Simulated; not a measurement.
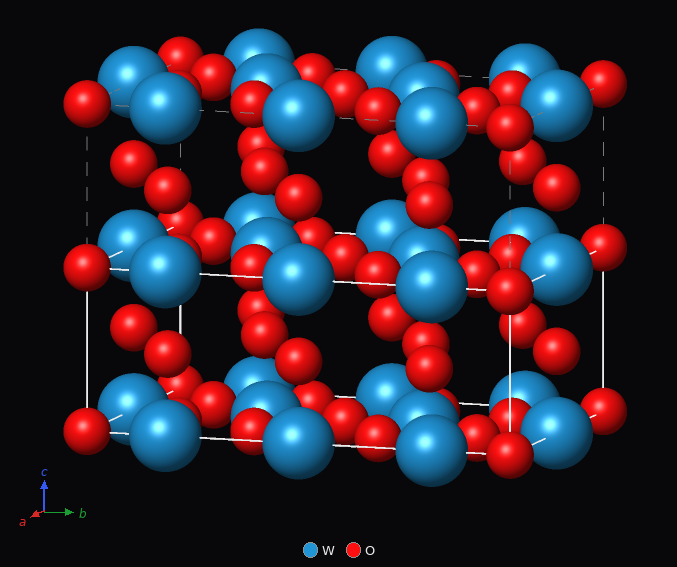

Crystal structure, spheres-only style, seen slightly off an axis. One conventional unit cell is drawn solid; the view covers 1×1×2 cells.

Formula: W₃O₈. It belongs to space group Cmmm (No. 65) and has a base-centred orthorhombic lattice. With Z = 2, the cell contains 6 W, 16 O. W takes two kinds of site: 4i with seven O; 2b with six O in a distorted octahedral arrangement. Not all metal-metal contacts are counted.

It derives from a structure listed in the Materials Project. It was relaxed at fixed volume with DFT PBEsol, scalar-relativistic, plane waves, PAW.

At this level of theory the run's own cell isn't at rest (stretched, at -8 GPa), so its distances can differ from those at equilibrium, the more so the softer the solid.

The PBEsol fixed-volume relaxation behind this (22 atoms in its input) took 5.5 min on 4 threads of virtual AMD Turin (Zen 5), with a peak memory of 2.1 GiB. The host was shared, so the time is rough. The program was a development build.
